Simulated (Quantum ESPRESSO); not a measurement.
**O K ELNES/XANES of LiCuO2 (Pnnm) from DFT**

What does one-electron theory with a core hole give for the O K edge of LiCuO2 (Pnnm)?

Main program and level: Quantum ESPRESSO 7.5; X-ray absorption near-edge structure, plane-wave PAW PBEsol+U, one-electron final states by a Lanczos continued fraction.

## 1. The structure

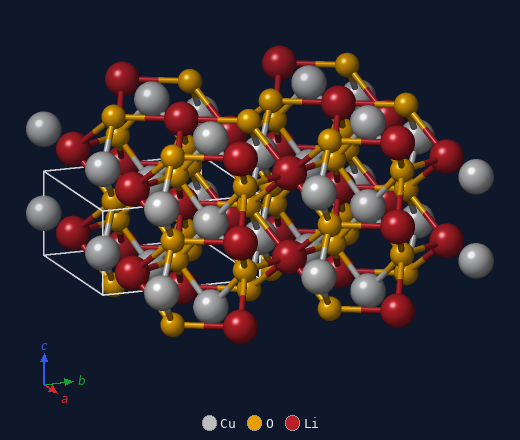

Start, viewed slightly off an axis; copper light grey, oxygen orange, lithium red. 2×2×2 cells are drawn. Bonds to atoms that aren't drawn are left out. Some periodic images of atoms are drawn too.

## 2. The field without a hole

The ground state comes first: it tells whether the system has a gap, which decides how the excited electron is treated.

The PAW data sets are made with ld1.x, with reconstruction data.

The input, scf.in:

```
&control
   calculation='scf', prefix='x', pseudo_dir='../pp', outdir='tmp', tprnfor=.true.
/
&system
   ibrav=0, nat=8, ntyp=5, nbnd=32
   ecutwfc=50, ecutrho=360
   occupations='smearing', smearing='mv', degauss=0.015
   nspin=2
   starting_magnetization(1)=0.10
   starting_magnetization(2)=-0.10
/
&electrons
   conv_thr=8.0e-08, electron_maxstep=120
   mixing_beta=0.3, mixing_mode='local-TF'
/
ATOMIC_SPECIES
Cu 1.0 Cu.pbesol-dn-kjpaw.UPF
Cu2 1.0 Cu.pbesol-dn-kjpaw.UPF
O3 1.0 O.pbesol-n-kjpaw.UPF
O 1.0 O.pbesol-n-kjpaw.UPF
Li 1.0 Li.pbesol-sl-kjpaw.UPF
CELL_PARAMETERS angstrom
  5.14939400 0.00000000 0.00000000
  0.00000000 5.33807800 0.00000000
  0.00000000 0.00000000 2.75618100
ATOMIC_POSITIONS crystal
Cu   0.50000000 0.50000000 0.00000000
Cu2  0.00000000 0.00000000 0.50000000
O3   0.30360100 0.35641500 0.50000000
O    0.80360100 0.14358500 0.00000000
O    0.69639900 0.64358500 0.50000000
O    0.19639900 0.85641500 0.00000000
Li   0.50000000 0.00000000 0.50000000
Li   0.00000000 0.50000000 0.00000000
K_POINTS automatic
5 5 10 0 0 0
HUBBARD (ortho-atomic)
U Cu-3d 5
U Cu2-3d 5
```

On the command line:

```
> OMP_NUM_THREADS=1 mpirun --oversubscribe --bind-to none -np 4 pw.x -nk 4 -in scf.in > scf.out
```

The program printed:

```text
     [... banner and references ...]
using ibrav=0 with symmetry is DISCOURAGED, use correct ibrav instead

     G-vector sticks info
     --------------------

     Using Slab Decomposition

     bravais-lattice index     =            0
     lattice parameter (alat)  =       9.7309  a.u.
     unit-cell volume          =     511.2642 (a.u.)^3
     number of atoms/cell      =            8
     number of atomic types    =            5
     number of electrons       =        52.00
     number of Kohn-Sham states=           32
     kinetic-energy cutoff     =      50.0000  Ry
     charge density cutoff     =     360.0000  Ry
     scf convergence threshold =      8.0E-08
     mixing beta               =       0.3000
     number of iterations used =            8  local-TF  mixing
     Exchange-correlation= SLA  PW   PSX  PSC
                           (   1   4  10   8   0   0   0)
     Hubbard projectors: ortho-atomic
     Hubbard parameters of DFT+U (Dudarev formulation) in eV:
     U(Cu-3d) =  5.0000
     U(Cu2-3d) =  5.0000

     Internal variables: lda_plus_u =T, lda_plus_u_kind = 0

     Internal variables: orbital_resolved =F, hub_pot_fix =F, apply_U = F

     celldm(1)=   9.730944  celldm(2)=   0.000000  celldm(3)=   0.000000
     celldm(4)=   0.000000  celldm(5)=   0.000000  celldm(6)=   0.000000

     crystal axes: (cart. coord. in units of alat)
               a(1) = (   1.000000   0.000000   0.000000 )
               a(2) = (   0.000000   1.036642   0.000000 )
               a(3) = (   0.000000   0.000000   0.535244 )

     reciprocal axes: (cart. coord. in units 2 pi/alat)
               b(1) = (  1.000000  0.000000  0.000000 )
               b(2) = (  0.000000  0.964653  0.000000 )
               b(3) = (  0.000000  0.000000  1.868308 )

     PseudoPot. #1 for Cu:     Pseudo is Projector augmented-wave + core cor, Zval = 11.0

     PseudoPot. #2 for Cu:     Pseudo is Projector augmented-wave + core cor, Zval = 11.0

     ../pp/O.pbesol-n-kjpaw.UPF
     Pseudo is Projector augmented-wave + core cor, Zval =  6.0
     Shape of augmentation charge: PSQ
     Using radial grid of 1095 points,  4 beta functions with:
                l(1) =   0
                l(2) =   0
                l(3) =   1
                l(4) =   1
     Q(r) pseudized with 0 coefficients

     ../pp/O.pbesol-n-kjpaw.UPF
     Pseudo is Projector augmented-wave + core cor, Zval =  6.0
     Shape of augmentation charge: PSQ
     Using radial grid of 1095 points,  4 beta functions with:
                l(1) =   0
                l(2) =   0
                l(3) =   1
                l(4) =   1
     Q(r) pseudized with 0 coefficients

     PseudoPot. #5 for Li:     Pseudo is Projector augmented-wave, Zval =  3.0

     atomic species   valence    mass     pseudopotential
     Cu               11.00     1.00000     Cu( 1.00)
     Cu2              11.00     1.00000     Cu( 1.00)
     O3                6.00     1.00000     O ( 1.00)
     O                 6.00     1.00000     O ( 1.00)
     Li                3.00     1.00000     Li( 1.00)

     Starting magnetic structure
     atomic species   magnetization
     Cu              0.100
     Cu2            -0.100
     O3              0.000
     O               0.000
     Li              0.000

      2 Sym. Ops. (no inversion) found

   Cartesian axes

     site n.     atom                  positions (alat units)
         1        Cu     tau(   1) = (   0.5000000   0.5183210   0.0000000  )
         2        Cu2    tau(   2) = (   0.0000000   0.0000000   0.2676219  )
         3        O3     tau(   3) = (   0.3036010   0.3694748   0.2676219  )
         4        O      tau(   4) = (   0.8036010   0.1488462   0.0000000  )
         5        O      tau(   5) = (   0.6963990   0.6671672   0.2676219  )
         6        O      tau(   6) = (   0.1963990   0.8877957   0.0000000  )
[...]
total energy              =    -615.19832739 Ry
[...]
iteration # 16     ecut=    50.00 Ry     beta= 0.30
     Davidson diagonalization with overlap
     ethr =  2.49E-09,  avg # of iterations =  1.3

     total energy              =    -615.19832648 Ry
     estimated scf accuracy    <       0.00000042 Ry

     total magnetization       =    -0.00 Bohr mag/cell
     absolute magnetization    =     0.00 Bohr mag/cell

     iteration # 17     ecut=    50.00 Ry     beta= 0.30
     Davidson diagonalization with overlap
     ethr =  8.04E-10,  avg # of iterations =  4.8

     total energy              =    -615.19832596 Ry
     estimated scf accuracy    <       0.00000024 Ry

     total magnetization       =    -0.00 Bohr mag/cell
     absolute magnetization    =     0.00 Bohr mag/cell

     iteration # 18     ecut=    50.00 Ry     beta= 0.30
     Davidson diagonalization with overlap
     ethr =  4.68E-10,  avg # of iterations =  1.9

     Magnetic moment per site  (integrated on atomic sphere of radius R)
     atom   1 (R=0.150)  charge=  8.3282  magn=  0.0002
     atom   2 (R=0.150)  charge=  8.3282  magn= -0.0002
     atom   3 (R=0.150)  charge=  5.0858  magn= -0.0001
     atom   4 (R=0.150)  charge=  5.0858  magn=  0.0001
     atom   5 (R=0.150)  charge=  5.0858  magn= -0.0001
     atom   6 (R=0.150)  charge=  5.0858  magn=  0.0001
     atom   7 (R=0.173)  charge=  2.1772  magn= -0.0000
     atom   8 (R=0.173)  charge=  2.1772  magn=  0.0000

     End of self-consistent calculation

     =================== HUBBARD OCCUPATIONS ===================
     ------------------------ ATOM    1 ------------------------
     Tr[ns(  1)] (up, down, total) =   4.62190  4.62175  9.24365
     Atomic magnetic moment for atom   1 =   0.00015
[...]
SPIN  2
     eigenvalues:
[...]
eigenvectors (columns):
[...]
occupation matrix ns (before diag.):
[...]
------------------------ ATOM    2 ------------------------
     Tr[ns(  2)] (up, down, total) =   4.62174  4.62190  9.24365
     Atomic magnetic moment for atom   2 =  -0.00016
     SPIN  1
     eigenvalues:
[...]
eigenvectors (columns):
[...]
occupation matrix ns (before diag.):
[...]
SPIN  2
     eigenvalues:
[...]
eigenvectors (columns):
[...]
occupation matrix ns (before diag.):
[...]
-0.000  0.164  0.877 -0.000  0.000
      -0.003 -0.000 -0.000  0.997  0.005
       0.012 -0.000  0.000  0.005  0.981

     Number of occupied Hubbard levels =   18.4873

     Number of k-points >= 100: set verbosity='high' to print the bands.

     the Fermi energy is     6.2040 ev

     WARNING: integrated charge=    52.00051006, expected=    52.00000000

!    total energy              =    -615.19832638 Ry
     total all-electron energy =     -7244.405643 Ry
     estimated scf accuracy    <       0.00000002 Ry
     smearing contrib. (-TS)   =       0.00000645 Ry
     internal energy E=F+TS    =    -615.19833283 Ry

     The total energy is F=E-TS. E is the sum of the following terms:
     one-electron contribution =    -151.83696814 Ry
     hartree contribution      =     120.63885540 Ry
     xc contribution           =    -124.40481858 Ry
     ewald contribution        =    -248.01500526 Ry
     Hubbard energy            =       0.19051858 Ry
     one-center paw contrib.   =    -211.77091482 Ry

     total magnetization       =    -0.00 Bohr mag/cell
     absolute magnetization    =     0.00 Bohr mag/cell

     convergence has been achieved in  18 iterations

     Forces acting on atoms (cartesian axes, Ry/au):

     atom    1 type  1   force =     0.00000479    0.00000182    0.00000000
     atom    2 type  2   force =    -0.00000200   -0.00000155    0.00000000
     atom    3 type  3   force =     0.00716939    0.00523572    0.00000000
     atom    4 type  4   force =     0.00716533   -0.00523056    0.00000000
     atom    5 type  4   force =    -0.00716885   -0.00523446    0.00000000
     atom    6 type  4   force =    -0.00716729    0.00523078    0.00000000
     atom    7 type  5   force =    -0.00000051   -0.00000105    0.00000000
     atom    8 type  5   force =    -0.00000085   -0.00000069    0.00000000

     Total force =     0.017749     Total SCF correction =     0.000044

     XML data file, charge density, pseudopotentials, collected wavefunctions

=------------------------------------------------------------------------------=
   JOB DONE.
=------------------------------------------------------------------------------=
```

The job ended after 2.6 min (4 MPI ranks of Arm Neoverse V1, shared host; peak memory 0.24 GiB).

Absorbing atoms carry a label of their own (element plus a letter or digit), as the spectrum program needs them as separate species.

The mesh shows a gap of 0.85 eV, so the hole is first treated in a charged cell, without the excited electron.

## 3. Spectrum without a core hole, O atom 3

This cheap baseline ignores the attraction of the hole: it shows the absorber's empty states as they are in the ground state.

The absorber has 2 Cu at 1.87 Å (bent, 95°, site symmetry m).

The input, xspectra.in:

```
&input_xspectra
   calculation='xanes_dipole', edge='K'
   prefix='x', outdir='tmp', xiabs=3, xe0=6.1241
   xonly_plot=.false., x_save_file='xanes.sav'
   xniter=3000, xcheck_conv=20, xerror=0.005
   xcoordcrys=.false., xepsilon(1)=1, xepsilon(2)=0, xepsilon(3)=0
/
&plot
   xnepoint=413, xemin=-10, xemax=45, terminator=.true., cut_occ_states=.true.
   xgamma=0.4
/
&pseudos
   filecore='../O.wfc'
/
&cut_occ
   cut_desmooth=0.1, cut_stepl=0.05, cut_stepu=0.05, cut_ierror=1e-5
/
5 4 8 0 0 0
```

On the command line:

```
> OMP_NUM_THREADS=1 mpirun --oversubscribe --bind-to none -np 4 xspectra.x -nk 4 -in xspectra.in > xspectra.out
```

The program printed:

```text
     [... banner and references ...]
Reading input_file

     calculation: xanes_dipole

     xepsilon  [cartesian coordinates]:   1.000000   0.000000   0.000000

     xonly_plot: FALSE
        => complete calculation: Lanczos + spectrum plot

     filecore (core-wavefunction file): ../O.wfc

     main plot parameters:
        cut_occ_states: TRUE
        gamma_mode:  constant
        -> using xgamma [eV]:  0.40
        xemin [eV]: -10.00
        xemax [eV]:  45.00
        xnepoint:  413
        xe0 [eV]:   6.124100 (energy zero read in input file)

[...]
Results of STEP 1 successfully written in x_save_file
     x_save_file name:
     ->  xanes.sav
     x_save_file version:  2

     ... End STEP 1 ...

     ... Begin STEP 2 ...

     The spectrum is calculated using the following parameters:
        xe0 [eV]:    6.1241
        the occupied states are elimintate from the spectrum
        xemin [eV]: -10.00
        xemax [eV]:  45.00
        xnepoint:  413
        constant broadening parameter [eV]:    0.400
        Core level energy [eV]:  -543.1
         (from electron binding energy of neutral atoms in X-ray data booklet)

     Cross-section successfully written in xanes.dat

     ... End STEP 2 ...

                                END JOB XSpectra
```

Elapsed: 3.8 min, on 4 MPI ranks; peak memory 0.13 GiB.

The O K spectrum, O atom 3, no core hole (energy from the lowest empty level; intensity scaled to a mean of 1 over the first 20 eV; the points at xe0, where the cut of filled states can leave a spike, are interpolated; polarised curves are means over the symmetry-equivalent atoms):

| E (eV) | isotropic | ε ∥ x | ε ∥ y | ε ∥ z |
| --- | --- | --- | --- | --- |
| -2.0 | 0.13 | 0.14 | 0.10 | 0.16 |
| -0.5 | 1.12 | 1.28 | 0.94 | 1.16 |
| 1.0 | 1.52 | 0.96 | 0.73 | 2.86 |
| 2.5 | 0.19 | 0.16 | 0.13 | 0.28 |
| 4.0 | 0.12 | 0.12 | 0.10 | 0.14 |
| 5.5 | 0.27 | 0.28 | 0.26 | 0.28 |
| 7.0 | 0.86 | 0.95 | 0.81 | 0.81 |
| 8.5 | 1.36 | 1.75 | 1.27 | 1.05 |
| 10.0 | 2.03 | 2.43 | 2.22 | 1.43 |
| 11.5 | 2.02 | 1.69 | 1.73 | 2.64 |
| 13.0 | 1.33 | 1.15 | 0.88 | 1.97 |
| 14.5 | 0.68 | 0.67 | 0.50 | 0.87 |
| 16.0 | 0.83 | 0.60 | 0.98 | 0.92 |
| 17.5 | 0.77 | 0.69 | 0.88 | 0.73 |
| 19.0 | 0.62 | 0.78 | 0.36 | 0.72 |
| 20.5 | 0.61 | 0.76 | 0.31 | 0.75 |
| 22.0 | 0.38 | 0.41 | 0.37 | 0.36 |
| 23.5 | 0.67 | 0.78 | 0.56 | 0.66 |
| 25.0 | 0.62 | 0.67 | 0.56 | 0.63 |
| 26.5 | 0.55 | 0.64 | 0.57 | 0.43 |
| 28.0 | 0.57 | 0.65 | 0.64 | 0.40 |
| 29.5 | 0.76 | 0.75 | 1.06 | 0.47 |
| 31.0 | 0.70 | 0.76 | 0.89 | 0.46 |

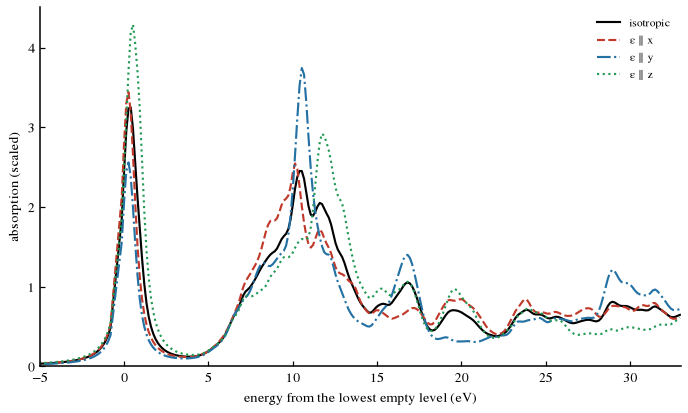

The O K edge, O atom 3, no core hole: main maxima at 0.4, 10.4 and 11.6 eV.

Main maxima below 24 eV (height): 0.4 eV (3.25), 10.4 eV (2.45), 11.6 eV (2.05), 16.8 eV (1.05), 19.5 eV (0.70) and 23.9 eV (0.71). A K edge sees empty p states; the first features are O p mixed into the empty d states of the Cu neighbours, and the broad ones above probably into the cations' higher empty bands.

## 4. Another broadening

The final state's lifetime shortens with energy, so measured features broaden above the edge; the saved Lanczos coefficients are redrawn with a width that grows.

The input, xspectra_plot.in:

```
&input_xspectra
   calculation='xanes_dipole', edge='K'
   prefix='x', outdir='tmp', xiabs=3, xe0=6.1241
   xonly_plot=.true., x_save_file='xanes.sav'
   xniter=3000, xcheck_conv=20, xerror=0.005
   xcoordcrys=.false., xepsilon(1)=1, xepsilon(2)=0, xepsilon(3)=0
/
&plot
   xnepoint=413, xemin=-10, xemax=45, terminator=.true., cut_occ_states=.true.
   gamma_mode='variable', gamma_energy(1)=4, gamma_energy(2)=25, gamma_value(1)=0.3, gamma_value(2)=2.5
/
&pseudos
   filecore='../O.wfc'
/
&cut_occ
   cut_desmooth=0.1, cut_stepl=0.05, cut_stepu=0.05, cut_ierror=1e-5
/
5 4 8 0 0 0
```

On the command line:

```
> OMP_NUM_THREADS=1 xspectra.x -in xspectra_plot.in > xspectra_plot.out
```

The program printed:

```text
     [... banner and references ...]
Reading input_file
     -------------------------------------------------------------------------

     calculation: xanes_dipole

     xonly_plot: TRUE
        => only the spectrum plot

     main plot parameters:
        cut_occ_states: TRUE
        gamma_mode:  variable
        -> first, constant up to point ( 4.00, 0.30) [eV]
        -> then, linear up to point (25.00, 2.50) [eV]
        -> finally, constant up to xemax
        xemin [eV]: -10.00
        xemax [eV]:  45.00
        xnepoint:  413
[...]
xemin [eV]: -10.00
        xemax [eV]:  45.00
        xnepoint:  413
        energy-dependent broadening parameter:
         -> first, constant up to point ( 4.00, 0.30) [eV]
         -> then, linear up to point (25.00, 2.50) [eV]
         -> finally, constant up to xemax
        Core level energy [eV]:  -543.1
         (from electron binding energy of neutral atoms in X-ray data booklet)

     Cross-section successfully written in xanes.dat

     -------------------------------------------------------------------------
                                END JOB XSpectra
     -------------------------------------------------------------------------
[key lines of the parts left out:]
Fermi level [eV]:   6.5485
```

Run time: 12 s. Hardware: 1 MPI rank; peak memory 0.05 GiB.

With a Lorentzian half width 0.3 eV up to 4 eV, rising linearly to 2.5 eV at 25 eV (counted from xe0, 0.4 eV below the zero used here), the maxima are 0.4 eV (4.00) and 10.5 eV (1.88).

## 5. Reference energy of the supercell

The photon energy needs a difference of total energies, so the cell and mesh of the coming hole run are first run without a hole.

The input, scf.in:

```
&control
   calculation='scf', prefix='x', pseudo_dir='../pp', outdir='tmp', tprnfor=.true.
/
&system
   ibrav=0, nat=16, ntyp=4, nbnd=64
   ecutwfc=50, ecutrho=360
   occupations='smearing', smearing='gaussian', degauss=0.003
   nspin=2
   starting_magnetization(1)=0.10
   starting_magnetization(2)=-0.10
/
&electrons
   conv_thr=1.6e-07, electron_maxstep=120
   mixing_beta=0.3, mixing_mode='local-TF'
/
ATOMIC_SPECIES
Cu 1.0 Cu.pbesol-dn-kjpaw.UPF
Cu2 1.0 Cu.pbesol-dn-kjpaw.UPF
O 1.0 O.pbesol-n-kjpaw.UPF
Li 1.0 Li.pbesol-sl-kjpaw.UPF
CELL_PARAMETERS angstrom
  0.00000000 0.00000000 5.51236200
  5.14939400 0.00000000 2.75618100
  0.00000000 5.33807800 2.75618100
ATOMIC_POSITIONS crystal
Cu   0.50000000 0.50000000 0.50000000
Cu   0.00000000 0.50000000 0.50000000
Cu2  0.25000000 0.00000000 0.00000000
Cu2  0.75000000 0.00000000 0.00000000
O    0.91999200 0.30360100 0.35641500
O    0.41999200 0.30360100 0.35641500
O    0.52640700 0.80360100 0.14358500
O    0.02640700 0.80360100 0.14358500
O    0.58000800 0.69639900 0.64358500
O    0.08000800 0.69639900 0.64358500
O    0.47359300 0.19639900 0.85641500
O    0.97359300 0.19639900 0.85641500
Li   0.00000000 0.50000000 0.00000000
Li   0.50000000 0.50000000 0.00000000
Li   0.75000000 0.00000000 0.50000000
Li   0.25000000 0.00000000 0.50000000
K_POINTS automatic
4 4 4 0 0 0
HUBBARD (ortho-atomic)
U Cu-3d 5
U Cu2-3d 5
```

On the command line:

```
> OMP_NUM_THREADS=1 mpirun --oversubscribe --bind-to none -np 4 pw.x -nk 4 -in scf.in > scf.out
```

The program printed:

```text
     [... banner and references ...]
[banner, memory and clock lines left out]
Found identity + ( -0.5000  0.0000  0.0000) symmetry
     This is a supercell, fractional translations are disabled
     using ibrav=0 with symmetry is DISCOURAGED, use correct ibrav instead

     G-vector sticks info

     bravais-lattice index     =            0
     lattice parameter (alat)  =      10.4169  a.u.
[...]
atom    2 type  1   force =     0.00000000    0.00000000    0.00000000
     atom    3 type  2   force =    -0.00000000    0.00000000   -0.00000022
[...]
atom   15 type  4   force =    -0.00000003    0.00000012    0.00000000
     atom   16 type  4   force =     0.00000003   -0.00000012    0.00000000

     Total force =     0.025182     Total SCF correction =     0.000190

     XML data file, charge density, pseudopotentials, collected wavefunctions
[key lines of the parts left out:]
!    total energy              =   -1230.39726059 Ry
total magnetization       =     0.00 Bohr mag/cell
the Fermi energy is     5.9282 ev
convergence has been achieved in  18 iterations
```

The job ended after 5.3 min (4 MPI ranks; peak memory 0.39 GiB; 21 min of CPU time).

Reference energy: -197130.328 eV with the cores included.

(Part 1 of 4 ends here.)

[Banner, clock and machine lines of the logs are left out without a mark of their own.]

[Logs are printed without paths, hosts, clocks, repeated set-up lines and the standing remarks that a program may print on its own settings, such as how far it seeks lower states.]

[Hosts, paths, dates, database ids (printed as entryN), source tags and the programs' standing remarks are cut or masked in the printed files.]

[Lists of maxima count a maximum above −3 eV only where it reaches 4 % of the highest in the window and stands out from its surroundings by 2 % of it (1.5 % where it reaches 55 %); shoulders and weaker maxima are passed over, and of the rest the first, up to two pre-edge ones and the few strongest are named.]
